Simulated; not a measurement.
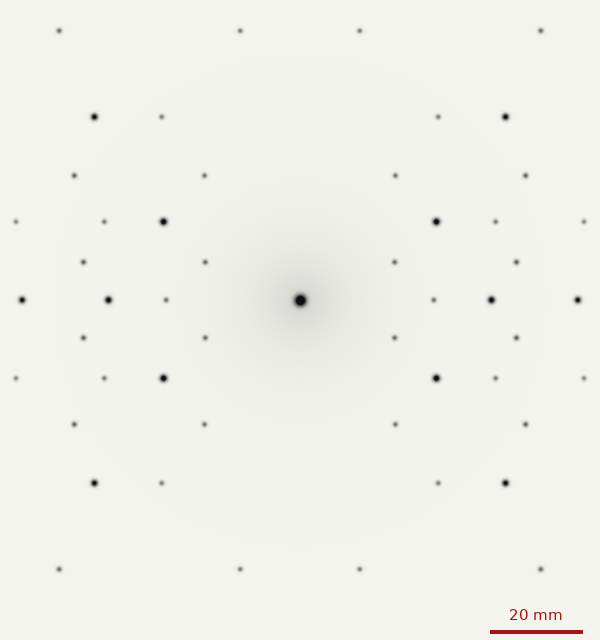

Simulated X-ray rotation photograph: Cu Kα radiation (λ = 1.5418 Å), cylindrical film of radius 57.3 mm unrolled, rotation axis vertical and normal to the beam, kinematic intensities without Lorentz or polarisation factors, the film spanning ±63° about the beam; spots down to d = 1.43 Å.

Question: What lattice repeat along the rotation axis do the layer lines give?

Answer: The first layer line lies 8.3 mm from the equator, so tan ν = 0.145, sin ν = 0.144 and the period is λ/sin ν = 10.73 Å. Further lines follow at 17.2, 27.4, 40.2, 59.1 mm.

The crystal is AcSe3, space group I4/mmm (No. 139), a = 4.30 Å, c = 10.73 Å. Structure: the geometry relaxed at fixed volume with DFT LDA, scalar-relativistic, plane waves, PAW.

Question: About which axis was it rotated?

Answer: About [001], whose length in the conventional cell is 10.735 Å.

The LDA fixed-volume relaxation behind this (4 atoms in its input) took 59 s (wall time) on 4 threads of Arm Neoverse N1, with a peak memory of 0.98 GiB. The host was shared, and the program was a development build.
